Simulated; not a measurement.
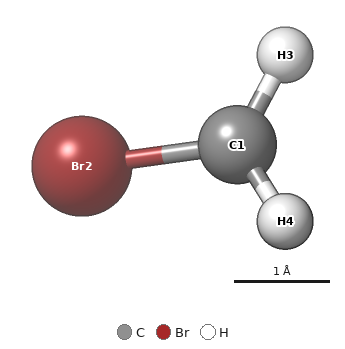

Fig. 1: The structure as given in the input (ball-and-stick view, seen at a tilt; atoms are numbered from 1 in the order of the input).

**Run report: CH2Br (charge +1), single-point calculation**

System: CH2Br, charge +1, SMILES [CH2+]Br.
Method: RKS PBE0-D4/def2-TZVPP.

The geometry is a minimum found at another level. The geometry comes from this level: PBE0-D4/def2-TZVP.

Input file
```yaml
crystal:
  periodic: [false, false, false]
  atoms:
    - {symbol: C, position_ang: [-0.144676, -0.038720, -0.075237]}
    - {symbol: Br, position_ang: [1.355904, 0.362857, 0.705100]}
    - {symbol: H, position_ang: [-0.512199, -1.063261, -0.030819]}
    - {symbol: H, position_ang: [-0.699030, 0.739114, -0.599055]}
basis:
  gaussian: {orbitals: def2-TZVPP}
total_charge: 1
hamiltonian: {xc: pbe0, dispersion: d4}
output: {orbitals: {seedname: orbitals}}
```

Hardware: 2 threads of Arm Neoverse V2, 23 GiB of memory available, shared host.

Command:
```bash
dft run in.yaml --threads 2 --pin off --events-out ev --progress --plain --max-ram 4352MiB
```

Output
```
Functional definition: PBE0
  name "PBE0"
  cite "Adamo & Barone, J. Chem. Phys. 110, 6158 (1999) doi:10.1063/1.478522"
  cite "Perdew, Burke & Ernzerhof, Phys. Rev. Lett. 77, 3865 (1996) doi:10.1103/PhysRevLett.77.3865"
  parent pbe
  parameter a = 0.25
  parameter kappa = 0.804
  parameter beta = 0.06672455060314922
  exchange = (1 - a)*pbe_x(kappa = kappa, mu = beta*pi^2/3) + a*exact_x
  correlation = pbe_c(beta = beta)
711 factors; their error is unknown
mean field evaluation 1: about -71088.4253 eV, gradient 5.7e1 eV
mean field evaluation 2: about -71079.2573 eV, gradient 7.5e1 eV
mean field evaluation 4: about -71096.0203 eV, gradient 3.2e0 eV
mean field evaluation 8: about -71096.0287 eV, gradient 2.4e-2 eV
mean field evaluation 16: about -71096.4584 eV, gradient 1.2e-5 eV
mean field -71096.45839522 eV, -2612.7466551139 hartree, gradient 1.2e-5 eV, S^2 0.000000; 0 other end points of the search recorded, 0 dependent functions left out
reference -71096.45841643 eV, -2612.7466558935 hartree; 21, 21 occupied and 86, 86 virtual orbitals, 711 factors
Total energy: -71096.48915759 eV, -2612.7477856102 hartree
```

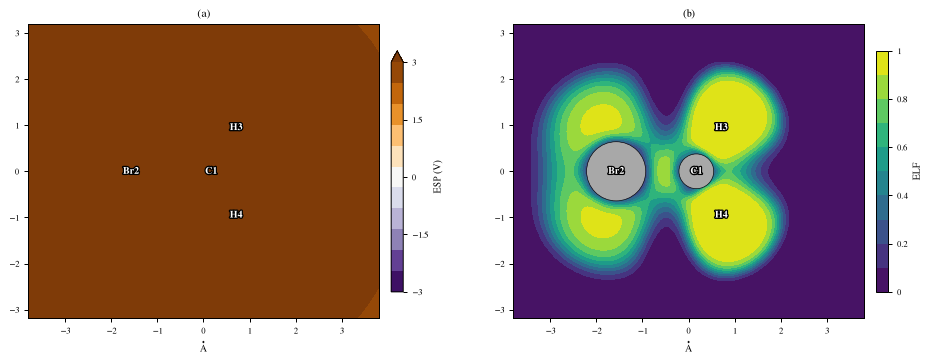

Fig. 2: (a) electrostatic potential; (b) electron localisation function on the molecular plane. Grey discs, where drawn, cover atomic cores. Atoms in the plane: C, Br and H. C–Br (1.74 Å): the ELF peaks at about 0.90 between the atoms (a shared electron pair). The potential has no marked negative region in this plane.

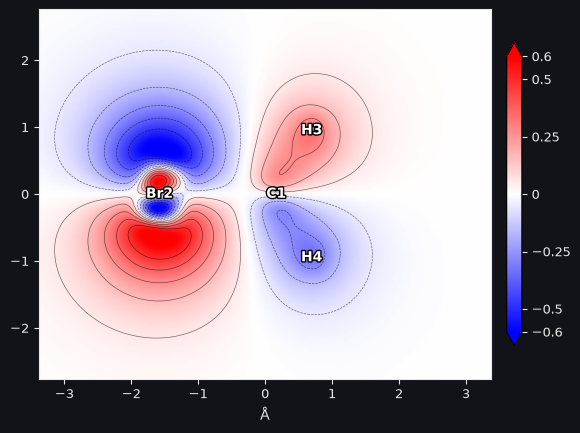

Fig. 3: One frontier orbital on the molecular plane (values in Å⁻³ᐟ²; the overall sign is arbitrary). The HOMO, at −15.75 eV.

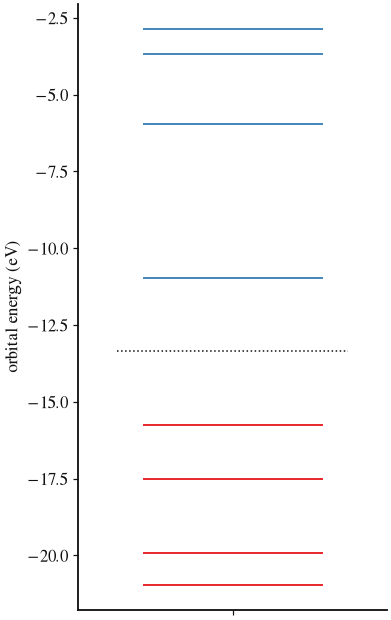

Fig. 4: Orbital energies near the frontier; the dotted line parts filled from empty levels, and levels within 0.02 eV of each other stand side by side. Highest filled −15.75 eV, lowest empty −10.96 eV, 4.79 eV apart.

Summary

| quantity | value |
| --- | --- |
| outcome | converged |
| total energy | −71096.4892 eV |
| mean-field energy | −71096.4584 eV |
| dispersion energy | −0.0307 eV |
| SCF solution under orbital rotations | stable |
| HOMO | −15.75 eV |
| LUMO | −10.96 eV |
| wall time | 0.75 s (CPU time 1.4 s) |
| peak memory | 0.15 GiB |
